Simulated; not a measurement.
# Ti₅P₃ seen along its three axes

Ti₅P₃ in the orthorhombic space group Pnma, a = 9.637 Å, b = 7.369 Å and c = 6.430 Å. This is the relaxed structure, by PBEsol.

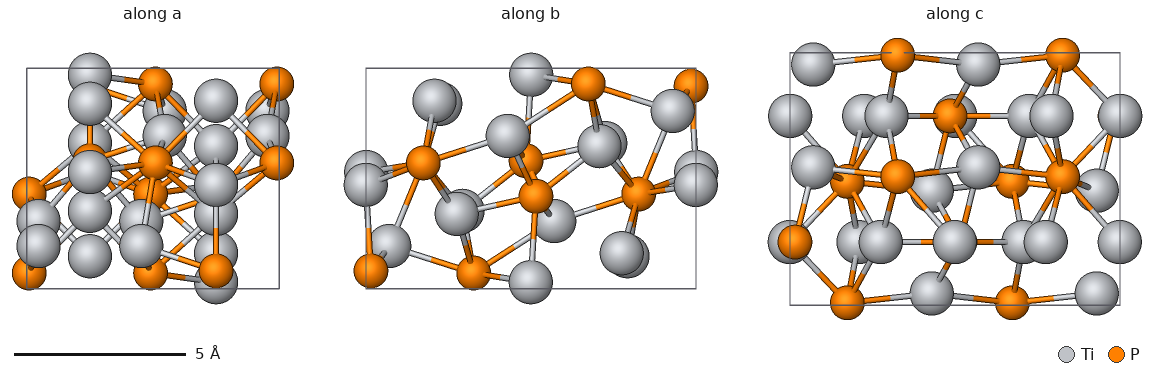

All three outlines are rectangles: b and c (7.37 by 6.43 Å) down a, a and c (9.64 by 6.43 Å) down b and a and b (9.64 by 7.37 Å) down c.

The run says nothing on whether this crystal structure is the stable one.

Cost of the run (cell relaxation, PBEsol, Ti5P3, 32 atoms, k-mesh 4×5×6, cutoff 420 eV): 4.6 min of wall time on 4 threads of Intel Xeon Platinum 8488C (Sapphire Rapids), shared host.
